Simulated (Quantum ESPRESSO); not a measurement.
# KI: electron bands

KI (space group Fm3̄m, No. 225), with a = 7.066 Å. These bands were taken from a PBE calculation by Quantum ESPRESSO (a plane-wave cutoff of 1034 eV). Dots are the computed points. Zero is the top of the valence band.

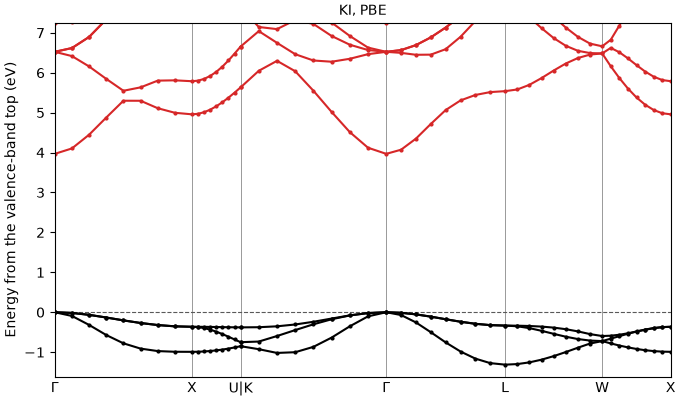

Both band edges lie at Γ on this path. The gap is 3.97 eV and direct on this path, to within 0.01 eV. The top valence bands (3 of them) reach down to −1.3 eV. PBE as a rule gives too small a gap, so the measured one is probably larger. The run leaves out spin–orbit coupling, which for I splits and shifts bands noticeably.

| point | highest filled (eV) | lowest empty (eV) | difference (eV) |
| --- | --- | --- | --- |
| Γ | 0.00 | 3.97 | 3.97 |
| X | −0.36 | 4.96 | 5.32 |
| U | −0.38 | 5.63 | 6.01 |
| K | −0.38 | 5.63 | 6.01 |
| L | −0.33 | 5.54 | 5.87 |
| W | −0.60 | 6.48 | 7.08 |

Wall times in the study that this comes from, which may hold more runs than are used here (Quantum ESPRESSO's pw.x, PBE, KI, 2 atoms, cutoff 76 Ry), all on 16 MPI ranks of Intel Xeon 6975P-C (Granite Rapids), shared host:

| run | k-mesh | wall time |
| --- | --- | --- |
| SCF | 6×6×6 | 4.9 s |
| bands at fixed density | – | 4.4 s |

Each time is that of one step. Some steps read the files of earlier runs, which need not all be listed here.

[This study's Quantum ESPRESSO runs used version 7.5.]
